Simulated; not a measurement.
# Magnetic order in a calculation of FeI₂

FeI₂ (space group P3̄m1, No. 164). Collinear spins, PBEsol+U. Red arrows stand for moments up, blue ones for moments down; the arrows' direction in space is only a way to draw them. Other atoms are drawn small. Thin lines mark a cell that repeats in the calculation.

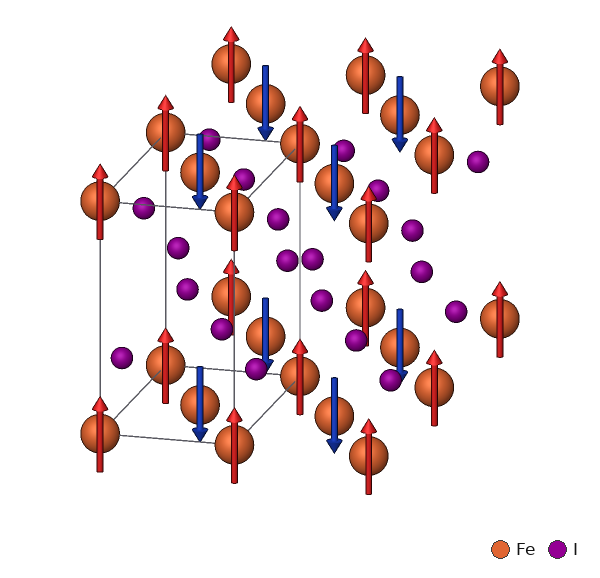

The Fe atoms carry 3.61 μB each, as the program attributes them to the atoms. Counted once each, as many moments point up as down, so the order is antiferromagnetic; the picture shows some atoms more than once. Seen from any one Fe atom, of the 6 Fe at 4.04 Å, 2 are parallel and 4 antiparallel; of the 6 Fe at 6.99 Å, 2 are parallel and 4 antiparallel. Whether this order is the lowest in energy takes runs of other orders to tell.

Run time: 1.7 min on 4 threads of Arm Neoverse V1, shared host (SCF, PBEsol+U, spin-polarised, FeI2, 6 atoms, k-mesh 10×5×6, cutoff 420 eV).
